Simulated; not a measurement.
**Charge state −2 of V_La in LiLaO2 (P2_1/c)**

Wanted: the geometry of V_La at charge −2 in LiLaO2 (P2_1/c), and the states that it brings. We take a cell of 64 host atoms with 1 La taken out.

Calculated with an electronic-structure code; plane-wave PAW DFT, PBEsol; relaxation and single points of a defect supercell at fixed charge in a uniform background.

## (1) The starting structure

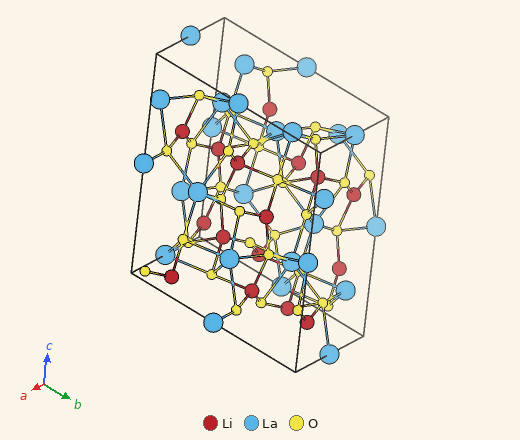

Start, viewed slightly off an axis; lithium red, lanthanum blue, oxygen yellow. Bonds to atoms that aren't drawn are left out. Some periodic images of atoms are drawn too.

The cell holds 63 atoms: 16 Li, 15 La and 32 O. Its edges and angles: a = 10.981 Å, b = 9.563 Å, c = 10.981 Å, α = 111.2°, β = 111.8°, γ = 111.1°. It derives from LiLaO2 (space group P2_1/c). Nearest the centre at fractional (0.313, 0.498, 0.614): O60 at 2.41 Å, O48 at 2.45 Å, O45 at 2.46 Å, O33 at 2.48 Å, O56 at 2.50 Å, O39 at 2.53 Å, O40 at 2.54 Å, Li7 at 2.75 Å. The cell carries charge −2.

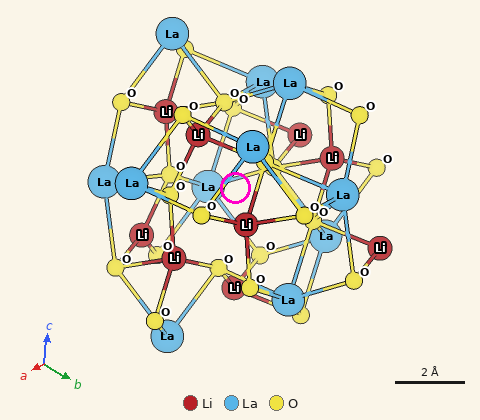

The atoms within 5 Å of the centre. A ring marks the centre wherever it is empty.

Screening for the image-charge correction: ε∞ = (4.50, 4.58, 4.51), ε0 = principal values (19.87, 20.07, 24.42), from a response run on this crystal (DFPT, PBEsol) at that run's own cell.

The cell's shortest repeat is 9.6 Å.

The total moment is held at 1 μB.

## (2) Relaxing the atoms, PBEsol

Each atom starts 0.05 Å or so off its site in a random direction. Forces are taken at one point at (¼, ¼, ¼). The cell holds 2 electrons more than the neutral one, with a uniform background that keeps it neutral on the whole. The electron count is odd, so at least one spin is unpaired; this run locks the moment at 1 μB.

qm2_M1.relax/input.yaml

```yaml
crystal:
  lattice:
    - [-7.10172383, 6.15869257, 5.67639954]
    - [4.55785073, -6.15869257, 5.72242795]
    - [7.10172383, 6.15869257, -5.67639954]
  atoms:
    - { symbol: Li, position: [0.33570452, 0.3238903, 0.34722589] }
    - { symbol: Li, position: [0.33570452, 0.8238903, 0.84722589] }
    - { symbol: Li, position: [0.83570452, 0.3238903, 0.84722589] }
    - { symbol: Li, position: [0.83570452, 0.8238903, 0.34722589] }
    - { symbol: Li, position: [0.02333559, 0.4261097, 0.26181421] }
    - { symbol: Li, position: [0.02333559, 0.9261097, 0.76181421] }
    - { symbol: Li, position: [0.52333559, 0.4261097, 0.76181421] }
    - { symbol: Li, position: [0.52333559, 0.9261097, 0.26181421] }
    - { symbol: Li, position: [0.16429548, 0.1761097, 0.65277411] }
    - { symbol: Li, position: [0.16429548, 0.6761097, 0.15277411] }
    - { symbol: Li, position: [0.66429548, 0.1761097, 0.15277411] }
    - { symbol: Li, position: [0.66429548, 0.6761097, 0.65277411] }
    - { symbol: Li, position: [0.47666441, 0.0738903, 0.73818579] }
    - { symbol: Li, position: [0.47666441, 0.5738903, 0.23818579] }
    - { symbol: Li, position: [0.97666441, 0.0738903, 0.23818579] }
    - { symbol: Li, position: [0.97666441, 0.5738903, 0.73818579] }
    - { symbol: La, position: [0.31346854, 0.49787746, 0.61403179] }
    - { symbol: La, position: [0.31346854, 0.99787746, 0.11403179] }
    - { symbol: La, position: [0.81346854, 0.49787746, 0.11403179] }
    - { symbol: La, position: [0.81346854, 0.99787746, 0.61403179] }
    - { symbol: La, position: [0.11615433, 0.25212254, 0.06559107] }
    - { symbol: La, position: [0.11615433, 0.75212254, 0.56559107] }
    - { symbol: La, position: [0.61615433, 0.25212254, 0.56559107] }
    - { symbol: La, position: [0.61615433, 0.75212254, 0.06559107] }
    - { symbol: La, position: [0.18653146, 0.00212254, 0.38596821] }
    - { symbol: La, position: [0.18653146, 0.50212254, 0.88596821] }
    - { symbol: La, position: [0.68653146, 0.00212254, 0.88596821] }
    - { symbol: La, position: [0.68653146, 0.50212254, 0.38596821] }
    - { symbol: La, position: [0.38384567, 0.24787746, 0.93440893] }
    - { symbol: La, position: [0.38384567, 0.74787746, 0.43440893] }
    - { symbol: La, position: [0.88384567, 0.24787746, 0.43440893] }
    - { symbol: La, position: [0.88384567, 0.74787746, 0.93440893] }
    - { symbol: O, position: [0.12729314, 0.05250471, 0.16469353] }
    - { symbol: O, position: [0.12729314, 0.55250471, 0.66469353] }
    - { symbol: O, position: [0.62729314, 0.05250471, 0.66469353] }
    - { symbol: O, position: [0.62729314, 0.55250471, 0.16469353] }
    - { symbol: O, position: [0.11218881, 0.19749529, 0.82478842] }
    - { symbol: O, position: [0.11218881, 0.69749529, 0.32478842] }
    - { symbol: O, position: [0.61218881, 0.19749529, 0.32478842] }
    - { symbol: O, position: [0.61218881, 0.69749529, 0.82478842] }
    - { symbol: O, position: [0.37270686, 0.44749529, 0.83530647] }
    - { symbol: O, position: [0.37270686, 0.94749529, 0.33530647] }
    - { symbol: O, position: [0.87270686, 0.44749529, 0.33530647] }
    - { symbol: O, position: [0.87270686, 0.94749529, 0.83530647] }
    - { symbol: O, position: [0.38781119, 0.30250471, 0.17521158] }
    - { symbol: O, position: [0.38781119, 0.80250471, 0.67521158] }
    - { symbol: O, position: [0.88781119, 0.30250471, 0.67521158] }
    - { symbol: O, position: [0.88781119, 0.80250471, 0.17521158] }
    - { symbol: O, position: [0.08328271, 0.18499896, 0.47130777] }
    - { symbol: O, position: [0.08328271, 0.68499896, 0.97130777] }
    - { symbol: O, position: [0.58328271, 0.18499896, 0.97130777] }
    - { symbol: O, position: [0.58328271, 0.68499896, 0.47130777] }
    - { symbol: O, position: [0.28630881, 0.06500104, 0.64828375] }
    - { symbol: O, position: [0.28630881, 0.56500104, 0.14828375] }
    - { symbol: O, position: [0.78630881, 0.06500104, 0.14828375] }
    - { symbol: O, position: [0.78630881, 0.56500104, 0.64828375] }
    - { symbol: O, position: [0.41671729, 0.31500104, 0.52869223] }
    - { symbol: O, position: [0.41671729, 0.81500104, 0.02869223] }
    - { symbol: O, position: [0.91671729, 0.31500104, 0.02869223] }
    - { symbol: O, position: [0.91671729, 0.81500104, 0.52869223] }
    - { symbol: O, position: [0.21369119, 0.43499896, 0.35171625] }
    - { symbol: O, position: [0.21369119, 0.93499896, 0.85171625] }
    - { symbol: O, position: [0.71369119, 0.43499896, 0.85171625] }
    - { symbol: O, position: [0.71369119, 0.93499896, 0.35171625] }
  supercell: [1, 1, 1]
  defects: [{ vacancy: 16 }]
total_charge: -2
basis:
  ecutwfc: 420
  xc_grid: 2
hamiltonian:
  xc: pbesol
kpoints:
  mp_grid: { grid: [1, 1, 1], shift: [0.25, 0.25, 0.25] }
magnetization:
  spin_polarized: true
  initial_magnetization: 1
  spin_locking: { lock_magnetization: hard }
scf:
  occupations: { method: fixed }
  max_iter: 80
output:
  forces: true
  charged_corrections:
    epsilon: [4.5, 4.58, 4.51]
    static_epsilon: [[20.94, 0.0, 1.74], [0.0, 19.87, 0.0], [1.74, 0.0, 23.55]]
relax:
  f_tol: 0.02
  max_steps: 80
  random_displacement: { amplitude: 0.05, seed: 2571 }
checkpoint:
  write: "../qm2_M1.relax.run"
  compress: false
  write_wavefunctions: true
  write_every: 100000
```

Started as:

```sh
> dft run input.yaml --threads 4 --pin off --max-ram 14131MiB --backend cpu --events-out ev --progress --plain --runs-dir out
```

Numbers of over 12 decimals in the logs are rounded to 6 here.

The program printed:

```text
[... repeated set-up lines and file paths are left out, and long positions are rounded to six places ...]
Engine: dft, aarch64-unknown-linux-gnu
Pseudopotentials: kind: paw
Pseudopotential: Li, paw, valence charge 3, recommended cutoff 420 eV (normal), Li.paw
Pseudopotential: La, paw, valence charge 11, recommended cutoff 420 eV (normal), La.paw
Pseudopotential: O, paw, valence charge 6, recommended cutoff 420 eV (normal), O.paw
Functional definition: PBEsol
  exchange = pbesol_x
  correlation = pbesol_c
Crystal: 63 atoms, lattice volume = 819.245 Å³
Basis set: ecut = 420 eV, 16015 PW (Γ), exchange–correlation on 150×128×150 points (8 copies of the dense FFT grid, shifted against one another)
Bands: 267, of which v1, the nominal top of the filled ones, is band 204 counted from 1 (203 counted from 0)
Symmetry: 1 space group operations
k-points: 1
Non-local potential: Li, projectors of the file, l = 0: 3, l = 1: 2, l = 2: 1
Non-local potential: La, projectors of the file, l = 0: 3, l = 1: 2, l = 2: 2, l = 3: 3
Non-local potential: O, projectors of the file, l = 0: 2, l = 1: 2, l = 2: 1
PAW form: soft (Blöchl's): semilocal exchange-correlation on the pseudo side does not see the compensation charge
PAW frozen core: La, regenerated for the run's functional, and the local potential with it (the file was generated under x = pbe(κ = 0.804, μ = 0.219515), c = pbe(β = 0.066725))
PAW frozen core: O, regenerated for the run's functional, and the local potential with it (the file was generated under x = pbe(κ = 0.804, μ = 0.219515), c = pbe(β = 0.066725))
PAW one-centre angular grid: Li, 110 points (default); XC on 64 Gauss nodes
PAW one-centre angular grid: La, 590 points (default); XC on 64 Gauss nodes
PAW one-centre angular grid: O, 110 points (default); XC on 64 Gauss nodes
Initial density: superposition of atomic densities (chi_scale 0.1, normalization cell, long waves kept (reshape's long-wave potential 0.28 eV rms))
Starting moments: Σ|m| = 1 μB on 63 of 63 sites
Initial wavefunctions: pseudopotential atomic-orbital guess
Functional: x = pbesol(κ = 0.804, μ = 0.123457), c = pbesol(β = 0.046)
SCF iter   1: F=—  HF=-113695.963703 eV  |F-HF|=—  |Δ(HF+E_count)|=         —  Δρ=4.35e-2 (↑3.95e-2 ↓4.35e-2)  dr2=6.85e1  dr2_m=2.93e-1  M=1.000 μB ∫|m|=1.046 μB  β_m=0.30  ethr=3.10e-3  ⟨swp⟩=5.0  Hψ=1796  notcnv=0  defer=110
preconditioner: auto → Resta (q_TF=auto, 2.428 Å⁻¹)  ε∞=6.1  [insulator: Δε(μ)=0.167 eV  Ē_g=10.672 eV  n_scr=194 (ndim 8)  ℏωp=24.1 eV  f_vac=0.001  ε∞_Penn≈6.1]
spin=Collinear: Resta preconditioning applied to the charge; magnetization (m = ρ↑ − ρ↓) channel mixes plain (no charge-response kernel on spin).
SCF iter   2: F=—  HF=-113686.542498 eV  |F-HF|=—  |Δ(HF+E_count)|=    9.42e0  Δρ=1.85e-2 (↑1.47e-2 ↓1.85e-2)  dr2=1.14e1  dr2_m=2.68e-1  M=1.000 μB ∫|m|=1.064 μB  β_m=0.34  ethr=3.10e-3  ⟨swp⟩=5.0  Hψ=886  notcnv=0  defer=118
SCF iter   3: F=—  HF=-113686.125464 eV  |F-HF|=—  |Δ(HF+E_count)|=   4.17e-1  Δρ=2.01e-2 (↑1.02e-2 ↓2.01e-2)  dr2=9.40e0  dr2_m=4.66e-1  M=1.000 μB ∫|m|=1.120 μB  β_m=0.39  ethr=2.81e-3  ⟨swp⟩=3.0  Hψ=851  notcnv=0  defer=120
SCF iter   4: F=—  HF=-113685.812788 eV  |F-HF|=—  |Δ(HF+E_count)|=   3.13e-1  Δρ=1.79e-2 (↑7.89e-3 ↓1.79e-2)  dr2=6.56e0  dr2_m=3.72e-1  M=1.000 μB ∫|m|=1.133 μB  β_m=0.38  ethr=2.31e-3  ⟨swp⟩=3.0  Hψ=726  notcnv=0  defer=120
SCF iter   5: F=—  HF=-113685.590039 eV  |F-HF|=—  |Δ(HF+E_count)|=   2.23e-1  Δρ=1.79e-2 (↑4.94e-3 ↓1.79e-2)  dr2=4.99e0  dr2_m=4.11e-1  M=1.000 μB ∫|m|=1.187 μB  β_m=0.30  ethr=1.61e-3  ⟨swp⟩=3.0  Hψ=862  notcnv=0  defer=120
SCF iter   6: F=—  HF=-113685.176401 eV  |F-HF|=—  |Δ(HF+E_count)|=   4.14e-1  Δρ=1.08e-2 (↑2.08e-3 ↓1.08e-2)  dr2=1.40e0  dr2_m=2.05e-1  M=1.000 μB ∫|m|=1.171 μB  β_m=0.65  ethr=1.22e-3  ⟨swp⟩=2.0  Hψ=459  notcnv=0  defer=123
SCF iter   7: F=—  HF=-113685.253155 eV  |F-HF|=—  |Δ(HF+E_count)|=   7.68e-2  Δρ=7.95e-3 (↑3.15e-3 ↓7.95e-3)  dr2=1.07e0  dr2_m=7.47e-2  M=1.000 μB ∫|m|=1.153 μB  β_m=0.53  ethr=3.44e-4  ⟨swp⟩=3.0  Hψ=788  notcnv=0  defer=123
SCF iter   8: F=—  HF=-113685.162705 eV  |F-HF|=—  |Δ(HF+E_count)|=   9.04e-2  Δρ=6.34e-3 (↑8.64e-4 ↓6.34e-3)  dr2=4.90e-1  dr2_m=7.14e-2  M=1.000 μB ∫|m|=1.154 μB  β_m=0.59  ethr=2.63e-4  ⟨swp⟩=2.0  Hψ=664  notcnv=0  defer=123
SCF iter   9: F=—  HF=-113685.193682 eV  |F-HF|=—  |Δ(HF+E_count)|=   3.10e-2  Δρ=6.79e-3 (↑1.13e-3 ↓6.79e-3)  dr2=6.02e-1  dr2_m=8.13e-2  M=1.000 μB ∫|m|=1.163 μB  β_m=0.48  ethr=1.20e-4  ⟨swp⟩=2.0  Hψ=453  notcnv=0  defer=123
SCF iter  10: F=—  HF=-113685.179158 eV  |F-HF|=—  |Δ(HF+E_count)|=   1.45e-2  Δρ=4.54e-3 (↑4.75e-4 ↓4.54e-3)  dr2=2.65e-1  dr2_m=3.75e-2  M=1.000 μB ∫|m|=1.157 μB  β_m=0.60  ethr=1.20e-4  ⟨swp⟩=2.0  Hψ=418  notcnv=0  defer=122
SCF iter  11: F=—  HF=-113685.176078 eV  |F-HF|=—  |Δ(HF+E_count)|=   3.08e-3  Δρ=4.94e-3 (↑4.29e-4 ↓4.94e-3)  dr2=2.82e-1  dr2_m=4.62e-2  M=1.000 μB ∫|m|=1.159 μB  β_m=0.49  ethr=6.52e-5  ⟨swp⟩=3.0  Hψ=425  notcnv=0  defer=123
SCF iter  12: F=—  HF=-113685.175621 eV  |F-HF|=—  |Δ(HF+E_count)|=   4.58e-4  Δρ=1.03e-3 (↑2.01e-4 ↓1.03e-3)  dr2=9.88e-3  dr2_m=2.08e-3  M=1.000 μB ∫|m|=1.149 μB  β_m=0.52  ethr=6.52e-5  ⟨swp⟩=1.0  Hψ=483  notcnv=0  defer=120
[...]
relax step   7: F+E_penalty+E_count = -113687.98162970 eV  Δ(F+E_penalty+E_count) = -3.429e-2 eV  max|allowed force component| = 1.154e-1 eV/Å  Δτ_max = 0.2000 Å  (11 SCF iters, dr2 threshold 1.46e-5 eV, accepted)
relax step   8: F+E_penalty+E_count = -113687.98904094 eV  Δ(F+E_penalty+E_count) = -7.411e-3 eV  max|allowed force component| = 1.161e-1 eV/Å  Δτ_max = 0.0574 Å  (9 SCF iters, dr2 threshold 9.01e-6 eV, accepted)
relax step   9: F+E_penalty+E_count = -113688.00943293 eV  Δ(F+E_penalty+E_count) = -2.039e-2 eV  max|allowed force component| = 5.858e-2 eV/Å  Δτ_max = 0.1951 Å  (11 SCF iters, dr2 threshold 9.12e-6 eV, accepted)
relax step  10: F+E_penalty+E_count = -113688.02033041 eV  Δ(F+E_penalty+E_count) = -1.090e-2 eV  max|allowed force component| = 6.451e-2 eV/Å  Δτ_max = 0.2000 Å  (13 SCF iters, dr2 threshold 8.73e-7 eV, accepted)
relax step  11: F+E_penalty+E_count = -113688.02296720 eV  Δ(F+E_penalty+E_count) = -2.637e-3 eV  max|allowed force component| = 6.431e-2 eV/Å  Δτ_max = 0.1946 Å  (14 SCF iters, dr2 threshold 1.06e-6 eV, accepted)
relax step  12: F+E_penalty+E_count = -113688.02977882 eV  Δ(F+E_penalty+E_count) = -6.812e-3 eV  max|allowed force component| = 2.897e-2 eV/Å  Δτ_max = 0.0437 Å  (10 SCF iters, dr2 threshold 4.11e-6 eV, accepted)
[...]
relax step  13: F+E_penalty+E_count = -113688.03037663 eV  Δ(F+E_penalty+E_count) = -5.978e-4 eV  max|allowed force component| = 8.979e-3 eV/Å  Δτ_max = 0.0121 Å  (11 SCF iters, accepted)
NSCF: frozen V_eff on 1 k-points
the band table was solved once a step of the walk had ended and its energy, with any forces and stress, was formed, with the checks that follow a solve (2772 applications of the Hamiltonian). They found nothing against the state; [...]
SCF converged after 11 iterations
Stability checked in part: among states of this total moment the steps that led to this state did not find it unstable. No probe was made; neither looks for a lower state of another moment (fixed_total_moment; see scf.lower_state_search)
Magnetization: 1.0000 μB (204.0000 up, 203.0000 down)
Absolute magnetization: 1.1463 μB (∫|ρ↑−ρ↓|, with the PAW one-centre terms)
Spin contamination: 0.0010 ħ² per cell (⟨S²⟩ above its minimum at these occupations)
Per-site moments (μB) at R_I (Å): [(-0.000238491, 0.750139), (-0.000188178, 0.794016), (-0.00011239, 0.772577), [... 60 left out ...]
Free energy (F): -113688.030377 eV
Harris-Foulkes:  -113688.030377 eV  (|F-HF|=4.07e-10)
Internal energy: -113688.030377 eV  (E = F + TS)
E sigma→0 (E₀):  -113688.030377 eV
Fermi energy:    7.966606 (↑ 7.913446, ↓ 7.966606) eV
--- Per-component energies (eV) ---
  E_band       = -1455.658877
  E_kinetic    = 8901.502808
  E_local      = -16938.333515  (includes V_loc(G=0)·N_el)
  E_nonlocal   = 2494.282455
  E_hartree    = 5950.600955
  E_xc         = -4634.761475
  E_vxc        = -5497.237065  (∫ρ·V_xc dr)
  E_paw        = -85130.037590  (= ΣΔE_a)
  E_vpaw       = -2317.153182  (= ΣTr[D̂ρ^β])
  E_aug_tail   = 0.077503  (compensation charges beyond the density's cutoff)
  E_ewald      = -24335.033373
  E_core_change = 3.671855  (= ΣΔE_core)
  E_smearing   = -0.000000  (= −TS)
  E_closure    = -0.000000  (closes the sum)
  E_deformation_potential = -39.550793  (in the stress; not in F)
  Σ components = -113688.030377   (vs F -113688.030377, Δ=0.00e0)
--- Forces (eV/Å), atoms counted from 1 ---
  atom   1  Li     0.00011184     0.00132480     0.00219339
  atom   2  Li     0.00107812    -0.00012812    -0.00056037
  [... 4 atoms left out ...]
  atom   7  Li     0.00179582     0.00148424     0.00119349
  [... 25 atoms left out ...]
  atom  33  O     -0.00191445     0.00177984    -0.00081616
  [... 5 atoms left out ...]
  atom  39  O     -0.00058919     0.00148324    -0.00463735
  atom  40  O     -0.00232017    -0.00173129     0.00151471
  [... 4 atoms left out ...]
  atom  45  O     -0.00182228    -0.00379409    -0.00425917
  [... 2 atoms left out ...]
  atom  48  O      0.00024979     0.00447531     0.00097108
  [... 7 atoms left out ...]
  atom  56  O     -0.00070292    -0.00177767    -0.00486201
  [... 3 atoms left out ...]
  atom  60  O      0.00251366     0.00199945    -0.00126253
  [... 3 atoms left out ...]
  max |Σ_I F_I| component: 2.55e-5 eV/Å
--- Charged-cell corrections in eV (Makov–Payne, q = -2.000 e, ε = [[20.940, 0.000, 1.740], [0.000, 19.870, 0.000], [1.740, 0.000, 23.550]]) ---
  F (periodic)     = -113688.030377  (uncorrected; the corrections below are reported, never added to it)
  E_corr1          = +0.413392  (monopole, q²α_M/2ε̄L, of the cell on which ε is isotropic)
  F Makov-Payne    = -113687.616984  (F + E_corr1; no measured alignment; for a localised charge, not one spread in a band: unchecked)
  no potential alignment in this run, which stands beside a crystal: run the host's input off dft write-host-input, and read the two finished runs by dft place-levels (neither reads a slab, a wire or a sheet, whose cell leaves a vacuum)
--- Band table (eV) ---
  k-point 0 ↑: bands = ["-34.7990", "-34.7658", "-34.6200", "-34.6114", [... 259 left out ...] "13.4424", "13.4527", "13.4570", "13.4647"]
  k-point 0 ↓: bands = ["-34.7993", "-34.7667", "-34.6203", "-34.6118", [... 259 left out ...] "13.4438", "13.4542", "13.4587", "13.4660"]
--- Relaxed structure (13 steps of the walk, 13 accepted, 0 SCFs on fresh bases) ---
  F+E_penalty+E_count = -113688.03037663 eV   max|allowed force component| = 8.979e-3 eV/Å
  atoms:
    - { symbol: Li, position: [0.308009, 0.323394, 0.360961] }
    - { symbol: Li, position: [0.334382, 0.802168, 0.833697] }
    [... 4 atoms left out ...]
    - { symbol: Li, position: [0.447832, 0.458575, 0.715685] }
    [... 25 atoms left out ...]
    - { symbol: O, position: [0.110521, 0.563691, 0.671928] }
    [... 5 atoms left out ...]
    - { symbol: O, position: [0.629635, 0.708443, 0.838764] }
    - { symbol: O, position: [0.379110, 0.453358, 0.852674] }
    [... 4 atoms left out ...]
    - { symbol: O, position: [0.387118, 0.821397, 0.677634] }
    [... 2 atoms left out ...]
    - { symbol: O, position: [0.052906, 0.136626, 0.459943] }
    [... 7 atoms left out ...]
    - { symbol: O, position: [0.430638, 0.322272, 0.525825] }
    [... 3 atoms left out ...]
    - { symbol: O, position: [0.193356, 0.425103, 0.325673] }
    [... 3 atoms left out ...]
```

It took 6.7 min on 4 threads of Arm Neoverse V1, shared host; peak memory 2.6 GiB.

The steps of the relaxation:

```tsv
step	energy less that of the first step (eV)	largest force component (eV/Å)
1	0.0000	1.8954
2	-1.9183	1.0040
3	-2.4916	0.2615
4	-2.6540	0.1639
5	-2.7208	0.1633
6	-2.7707	0.1404
7	-2.8049	0.1154
8	-2.8123	0.1162
9	-2.8327	0.0586
10	-2.8436	0.0645
11	-2.8463	0.0643
12	-2.8531	0.0290
13	-2.8537	0.0090
```

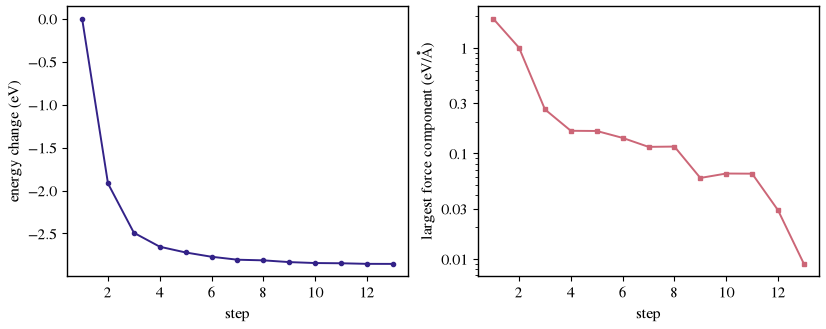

Energy and largest force along the relaxation.

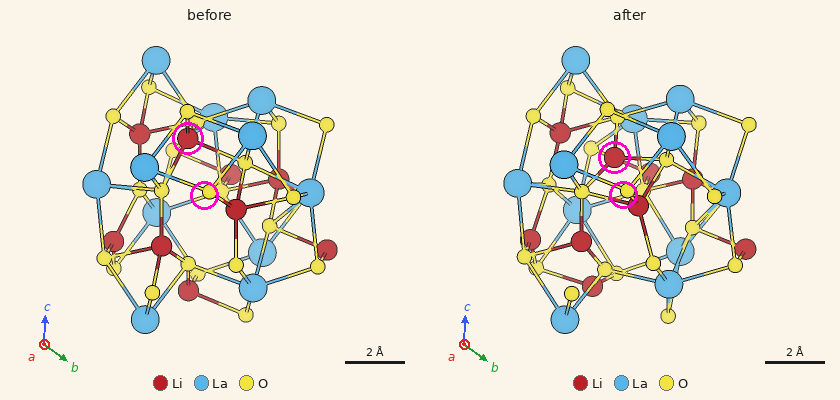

Before and after: the atoms that start within 5 Å of the centre. Li7, which moves most, is ringed if it is among them. A ring with no atom in it marks the empty centre.

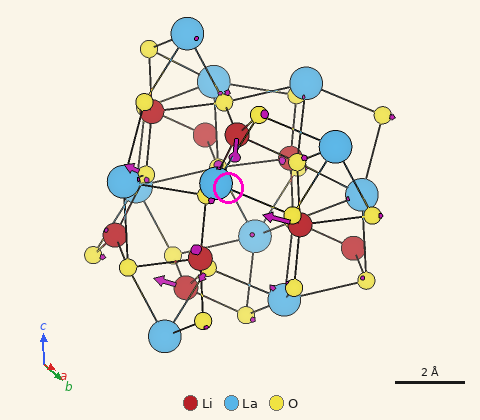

Displacements in the relaxation from the typed sites near the centre, exaggerated, the mean shift taken out; the longest in the cell stands for 1.02 Å. A ring marks the centre wherever it is empty.

The atoms that moved most (Å, from the sites as typed, ahead of the random displacement, the mean shift of all atoms taken out):

```tsv
atom	dx	dy	dz	length
Li7	0.359	-0.950	0.018	1.016
Li12	-0.146	-0.083	-0.648	0.669
Li5	-0.199	0.021	-0.515	0.552
Li4	0.129	0.075	0.430	0.455
O48	-0.083	0.040	-0.386	0.397
Li1	0.295	-0.084	-0.239	0.389
O33	0.224	-0.129	-0.074	0.269
O62	-0.099	0.178	0.141	0.248
```

The largest force component ends at 0.0090 eV/Å, within the tolerance of 0.02 eV/Å. The energy fell by 2.85 eV, counted from the randomly displaced start.

The atoms nearest to the centre after the run:

```tsv
atom	distance (Å)
Li7	1.745
O56	2.591
O60	2.626
O45	2.632
Li1	2.637
O40	2.683
O39	2.685
O33	2.746
```

(Continued in part 2 of 2.)

[Logs are printed without paths, hosts, clocks, repeated set-up lines and the standing remarks that a program may print on its own settings, such as how far it seeks lower states.]

[Hosts, paths, dates, database ids (printed as entryN), source tags and the programs' standing remarks are cut or masked in the printed files.]

[A defect's name tells the site on which it was built; relaxed atoms can leave that site.]

[For some hosts the program warned that the k-mesh of the response run may be too coarse for force constants and the static dielectric constant; such warnings are not shown here.]
